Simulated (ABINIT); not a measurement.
# Electron bands of PbSe

Clausthalite (PbSe) (space group Fm3̄m, No. 225), with a = 6.121 Å. The plot shows bands computed with PBE in ABINIT (a plane-wave cutoff of 1306 eV). Dots are the computed points. Zero is the top of the valence band.

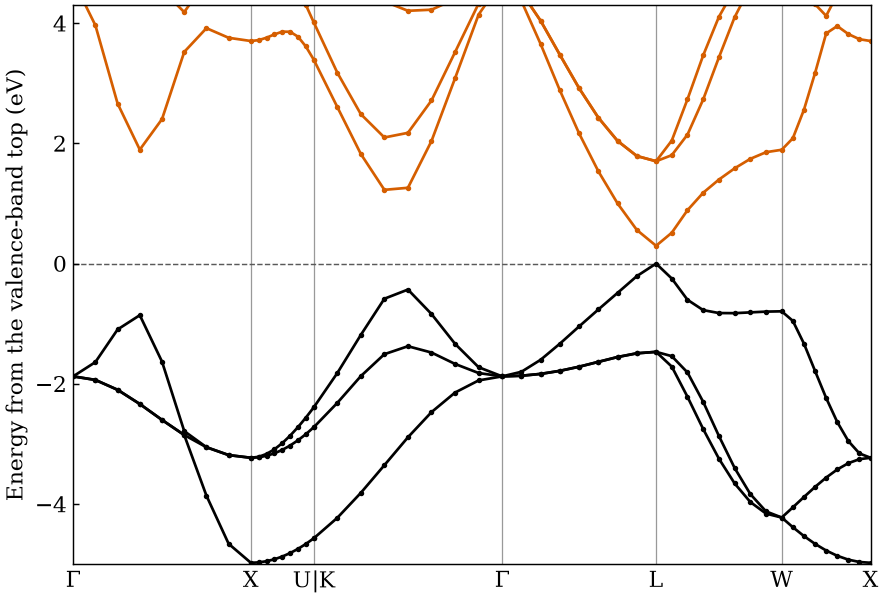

**Where on the path does the valence band peak?** At L.

**Where does the lowest empty state lie?** At L.

**Is the gap on this path direct, and how large is it?** Direct, 0.30 eV.

The run leaves out spin–orbit coupling, which for Pb splits and shifts bands noticeably.

Measured cost of this study's runs, whether or not they are used above (ABINIT, PBE, PbSe, 2 atoms, cutoff 48 Ha), all on 8 MPI ranks of Intel Xeon 6975P-C (Granite Rapids), shared host:

| run | k-mesh | wall time |
| --- | --- | --- |
| SCF | 6×6×6 | 21 s |
| bands | – | 28 s |

Each time is that of one step. Some steps read the files of earlier runs, which need not all be listed here.
